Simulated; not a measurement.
# Single-point calculation of AlIn3Sb4

System: AlIn3Sb4 (I-42m, 8 atoms in the cell).
Method: DFT PBE, scalar-relativistic, plane waves, PAW, no spin polarisation.

The structure was made by a generator, so it may or may not be a known phase. Figures and captions count atoms from 1; the log counts them from 0 in places.

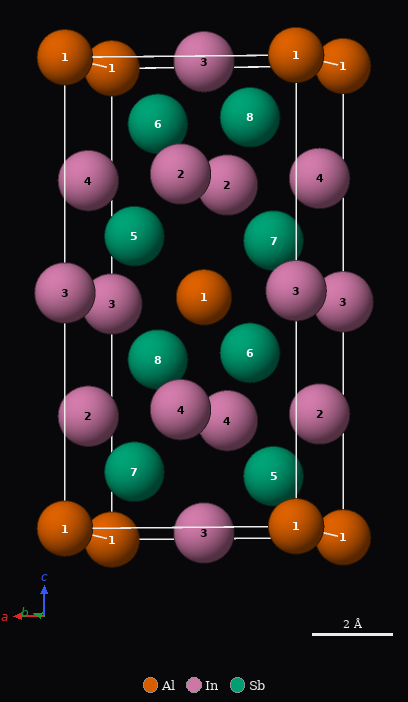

**Figure 1.** The structure (spheres-only view of the cell 2 times as large as that of the calculation, set on its symmetry axes, seen at an oblique angle; atoms are numbered from 1 in the order of the input).

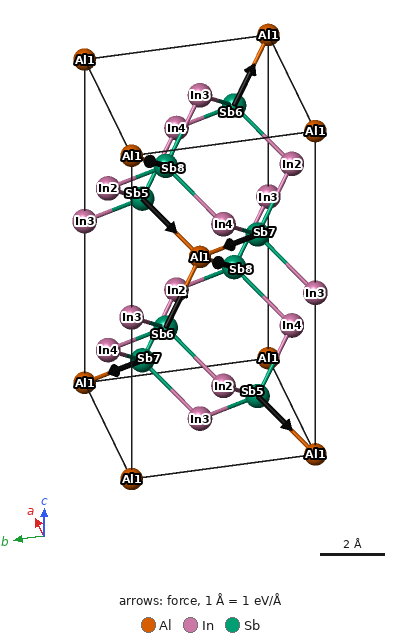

**Figure 2.** Forces on the atoms as black arrows (ball-and-stick view of the cell 2 times as large as that of the calculation, set on its symmetry axes, seen at an oblique angle; atoms are numbered from 1 in the order of the input). The largest act on all 4 Sb atoms (1.57 eV/Å). The geometry is not a stationary point of this energy.

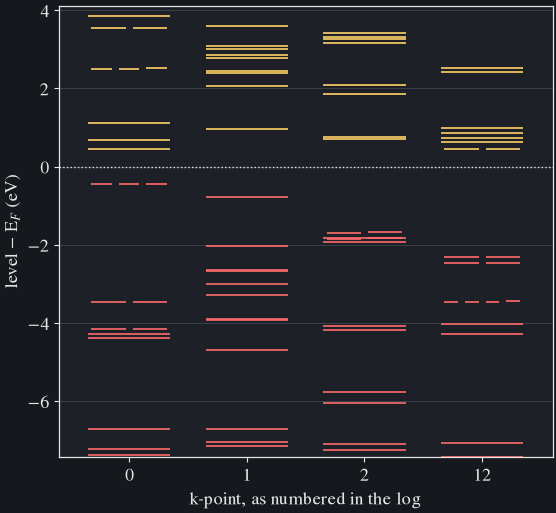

**Figure 3.** Kohn–Sham levels near the Fermi level (dotted) at the few k-points that the log prints; levels within 0.02 eV of each other stand side by side. Among these points the highest filled and lowest empty levels are 0.88 eV apart, which is the gap on the mesh.

These pictures come from the run below.

Input
```yaml
crystal:
  lattice:
    - [-2.98382445, 2.98382445, 5.96764889]
    - [2.98382445, -2.98382445, 5.96764889]
    - [2.98382445, 2.98382445, -5.96764889]
  atoms:
    - { symbol: Al, position: [0.0, 0.0, 0.0] }
    - { symbol: In, position: [0.75, 0.25, 0.5] }
    - { symbol: In, position: [0.5, 0.5, 0.0] }
    - { symbol: In, position: [0.25, 0.75, 0.5] }
    - { symbol: Sb, position: [0.375, 0.375, 0.5] }
    - { symbol: Sb, position: [0.125, 0.625, 0.0] }
    - { symbol: Sb, position: [0.875, 0.875, 0.5] }
    - { symbol: Sb, position: [0.625, 0.125, 0.0] }
basis:
  ecutwfc: 420
kpoints:
  mp_grid: { grid: [4, 4, 4] }
hamiltonian:
  xc: pbe
scf:
  occupations: { method: gaussian, width: 0.1 }
  lower_state_search: "off"
output:
  forces: true
  stress: true
  eigenvalues: true
```

Command:
```bash
dft run input.yaml --threads 1 --pin off --max-ram 2560MiB --backend cpu --events-out ev --progress --plain --runs-dir out
```

The program's output
```
Engine: dft, x86_64-unknown-linux-gnu
Pseudopotentials: kind: paw
Pseudopotential: Al, paw, valence charge 3, recommended cutoff 420 eV (normal), Al.paw
Pseudopotential: In, paw, valence charge 13, recommended cutoff 420 eV (normal), In.paw
Pseudopotential: Sb, paw, valence charge 15, recommended cutoff 420 eV (normal), Sb.paw
Functional definition: PBE
  parameter kappa = 0.804
  parameter beta = 0.06672455060314922
  exchange = pbe_x(kappa = kappa, mu = beta*pi^2/3)
  correlation = pbe_c(beta = beta)
Crystal: 8 atoms, lattice volume = 212.525 Å³
Basis set: ecut = 420 eV, 4167 PW (Γ), exchange–correlation on 100×100×100 points (8 copies of the dense FFT grid, shifted against one another)
Bands: 62, of which v1, the nominal top of the filled ones, is band 51 counted from 1 (50 counted from 0)
Symmetry: 8 space group operations
Space group: I-42m (ITA 121), of the structure as read, at distance tolerance 6.0e-5 Å
k-points: 13 of 64 (time reversal used)
Non-local potential: Al, projectors of the file, l = 0: 2, l = 1: 2, l = 2: 1
Non-local potential: In, projectors of the file, l = 0: 2, l = 1: 2, l = 2: 2, l = 3: 2
Non-local potential: Sb, projectors of the file, l = 0: 2, l = 1: 2, l = 2: 2, l = 3: 2
PAW form: soft (Blöchl's): semilocal exchange-correlation on the pseudo side does not see the compensation charge
PAW one-centre angular grid: Al, 110 points (default); XC on 64 Gauss nodes
PAW one-centre angular grid: In, 590 points (default); XC on 64 Gauss nodes
PAW one-centre angular grid: Sb, 590 points (default); XC on 64 Gauss nodes
Initial density: superposition of atomic densities (neutral atoms: chi_scale 0, normalization atom), corrected by the library's trained network
Initial wavefunctions: pseudopotential atomic-orbital guess
Functional: x = pbe(κ = 0.804, μ = 0.2195149727645171), c = pbe(β = 0.06672455060314922)
SCF iter   1: F=—  HF=-43266.510400 eV  |F-HF|=—  |Δ(HF+E_count)|=         —  Δρ=1.03e-3  dr2=4.49e-3  ethr=1.77e-3  ⟨swp⟩=9.0  Hψ=3765  notcnv=0
preconditioner: auto → Resta (q_TF=auto, 2.414 Å⁻¹)  ε∞=3.2  [insulator: Δε(μ)=0.870 eV  Ē_g=13.382 eV  σ=0.100 eV  W_gap=1.00  n_scr=60 (ndim 8)  ℏωp=20.1 eV  f_vac=0.028  D(μ)=0.00/eV (n_scr^D=0)  ε∞_Penn≈3.2]
SCF iter   2: F=—  HF=-43266.508816 eV  |F-HF|=—  |Δ(HF+E_count)|=   1.58e-3  Δρ=6.04e-4  dr2=1.55e-3  ethr=4.40e-6  ⟨swp⟩=2.0  Hψ=1599  notcnv=0  defer=1
SCF iter   3: F=—  HF=-43266.508922 eV  |F-HF|=—  |Δ(HF+E_count)|=   1.06e-4  Δρ=2.42e-4  dr2=1.89e-4  ethr=1.52e-6  ⟨swp⟩=3.0  Hψ=1407  notcnv=0
automatic band count: iteration 3 solves 61 bands in place of 62: the levels show a gap, and the empty bands left out lie too high to hold charge; the band table lists the bands solved (type scf.n_extra_bands for more)
SCF iter   4: F=—  HF=-43266.508896 eV  |F-HF|=—  |Δ(HF+E_count)|=   2.61e-5  Δρ=8.90e-5  dr2=2.73e-5  ethr=1.85e-7  ⟨swp⟩=2.2  Hψ=1302  notcnv=0
SCF iter   5: F=—  HF=-43266.508913 eV  |F-HF|=—  |Δ(HF+E_count)|=   1.77e-5  Δρ=2.53e-5  dr2=2.45e-6  ethr=2.68e-8  ⟨swp⟩=2.0  Hψ=1323  notcnv=0
SCF iter   6: F=—  HF=-43266.508916 eV  |F-HF|=—  |Δ(HF+E_count)|=   2.31e-6  Δρ=8.73e-6  dr2=1.97e-7  ethr=2.40e-9  ⟨swp⟩=2.3  Hψ=1307  notcnv=0
SCF iter   7: F=-43266.508916 eV  HF=-43266.508916 eV  |F-HF|=1.46e-9  |Δ(HF+E_count)|=   6.45e-8  Δρ=2.77e-6  dr2=1.37e-8  ethr=9.80e-11  ⟨swp⟩=10.2  Hψ=3375  notcnv=0
SCF 1 converged in 7 iterations: F = -43266.508916 eV  dr2 = 1.37e-8
  greatest PAW one-centre occupation: 0.996 electrons in one spin orbital (limit 2), on the Sb atom at site 6 (counted from 0), in its partial waves of l = 2
SCF converged after 7 iterations
Free energy (F): -43266.508916 eV
Harris-Foulkes:  -43266.508916 eV  (|F-HF|=1.46e-9)
Internal energy: -43266.508916 eV  (E = F + TS)
E sigma→0 (E₀):  -43266.508916 eV
Fermi energy:    10.505944 eV
--- Per-component energies (eV) ---
  E_band       = -751.845744
  E_kinetic    = 1610.618094
  E_local      = -10920.023455  (includes V_loc(G=0)·N_el)
  E_nonlocal   = 2569.023458
  E_hartree    = 4811.905489
  E_xc         = -1251.034424
  E_vxc        = -727.952865  (∫ρ·V_xc dr)
  E_paw        = -31242.522697  (= ΣΔE_a)
  E_vpaw       = -2907.331746  (= ΣTr[D̂ρ^β])
  E_aug_tail   = 0.000069  (compensation charges beyond the density's cutoff)
  E_ewald      = -8844.475449
  E_smearing   = -0.000000  (= −TS)
  E_closure    = -0.000000  (closes the sum)
  Σ components = -43266.508916   (vs F -43266.508916, Δ=0.00e0)
--- Forces (eV/Å), atoms counted from 1 ---
  atom   1  Al     0.00000000     0.00000000     0.00000000
  atom   2  In     0.00000000     0.00000000    -0.00000000
  atom   3  In     0.00000000     0.00000000    -0.00000000
  atom   4  In     0.00000000     0.00000000    -0.00000000
  atom   5  Sb    -0.91001387    -0.91001387    -0.89722392
  atom   6  Sb     0.91001387    -0.91001387     0.89722392
  atom   7  Sb     0.91001387     0.91001387    -0.89722392
  atom   8  Sb    -0.91001387     0.91001387     0.89722392
  max |Σ_I F_I| component: 1.11e-16 eV/Å
--- Stress (GPa, compression-positive) ---
       20.790781      -0.000000       0.000000
       -0.000000      20.790781       0.000000
        0.000000       0.000000      20.754486
  P = ⅓ Tr σ = 20.7787 GPa (207.787 kbar)
--- Band table (eV; the first three rows and the last of 13) ---
  k-point 0: bands = ["-18.8829", "-18.8802", "-18.8797", "-18.8783", "-18.8775", "-18.8775", "-18.8749", "-18.8749", "-18.8355", "-18.8334", "-18.8289", "-18.8289", "-18.8216", "-18.8200", "-18.8197", "-18.8197", "-18.8197", "-18.8161", "-18.8161", "-18.8145", "-5.3079", "-5.2926", "-5.2926", "-5.1425", "-5.1424", "-5.1424", "-5.0807", "-5.0807", "-5.0725", "-5.0432", "-5.0309", "-5.0107", "-5.0004", "-4.9982", "-4.9874", "-2.2020", "0.6711", "0.7559", "0.7559", "3.1203", "3.2885", "3.8032", "6.1305", "6.2141", "6.3450", "6.3450", "7.0508", "7.0508", "10.0552", "10.0689", "10.0689", "10.9636", "11.1962", "11.6212", "13.0044", "13.0044", "13.0177", "14.0413", "14.0413", "14.3696", "14.6678"]
  k-point 1: bands = ["-18.8810", "-18.8797", "-18.8793", "-18.8782", "-18.8780", "-18.8770", "-18.8764", "-18.8761", "-18.8344", "-18.8325", "-18.8306", "-18.8299", "-18.8204", "-18.8197", "-18.8190", "-18.8188", "-18.8187", "-18.8174", "-18.8169", "-18.8158", "-5.2958", "-5.2856", "-5.2689", "-5.1815", "-5.1373", "-5.1364", "-5.0998", "-5.0977", "-5.0948", "-5.0297", "-5.0166", "-5.0087", "-5.0001", "-4.9987", "-4.9949", "-1.7058", "0.1200", "0.2404", "0.6340", "3.3533", "3.4725", "3.8018", "5.8282", "6.5848", "6.6143", "7.2141", "7.5044", "7.8251", "7.8700", "8.4796", "9.7383", "11.4647", "12.5816", "12.9015", "12.9551", "13.2890", "13.3702", "13.5089", "13.5986", "14.1095", "14.9217"]
  k-point 2: bands = ["-18.8801", "-18.8792", "-18.8788", "-18.8787", "-18.8781", "-18.8779", "-18.8773", "-18.8756", "-18.8341", "-18.8322", "-18.8315", "-18.8308", "-18.8188", "-18.8188", "-18.8185", "-18.8185", "-18.8179", "-18.8178", "-18.8177", "-18.8175", "-5.2977", "-5.2498", "-5.2475", "-5.2375", "-5.1316", "-5.1261", "-5.1245", "-5.1145", "-5.1123", "-5.0172", "-5.0073", "-5.0053", "-5.0039", "-4.9968", "-4.9939", "-0.4762", "-0.4359", "-0.2988", "-0.0129", "3.2694", "3.4113", "4.4592", "4.7399", "6.3334", "6.4253", "8.5800", "8.6687", "8.6872", "8.6893", "8.8148", "8.8309", "11.2154", "11.2742", "12.3612", "12.5922", "13.6795", "13.7788", "13.8228", "13.9357", "14.7409", "15.0744"]
  k-point 12: bands = ["-18.8840", "-18.8824", "-18.8809", "-18.8768", "-18.8768", "-18.8754", "-18.8754", "-18.8741", "-18.8388", "-18.8299", "-18.8293", "-18.8293", "-18.8214", "-18.8212", "-18.8212", "-18.8201", "-18.8172", "-18.8170", "-18.8144", "-18.8144", "-5.3061", "-5.3061", "-5.2801", "-5.1812", "-5.1193", "-5.1193", "-5.0866", "-5.0866", "-5.0632", "-5.0506", "-5.0339", "-5.0193", "-5.0046", "-4.9880", "-4.9857", "-1.3350", "-1.0887", "0.6712", "0.6712", "3.0747", "3.4482", "6.2244", "6.4700", "7.0425", "7.0490", "7.0490", "7.0614", "8.0379", "8.0379", "8.2004", "8.2004", "10.9455", "10.9455", "11.1423", "11.2403", "11.3643", "11.4904", "12.9285", "13.0248", "15.9984", "15.9984"]
```

Key numbers

| quantity | value |
| --- | --- |
| outcome | converged |
| space group (tolerance 0.01 Å) | I-42m (121) |
| electrons treated | 102 |
| free energy | −43266.5089 eV |
| Fermi energy | 10.506 eV |
| gap on the k-point mesh | 0.88 eV |
| pressure | 20.78 GPa |
| largest force (length of the vector) | 1.569 eV/Å |
| hardware | 1 thread of Intel Xeon (Granite Rapids), 176 GiB of memory available, shared host |
| wall time | 7.6 s |
| peak memory | 0.52 GiB |

Notes

The cell is under a pressure of 21 GPa at this level, so it is not at its equilibrium volume.
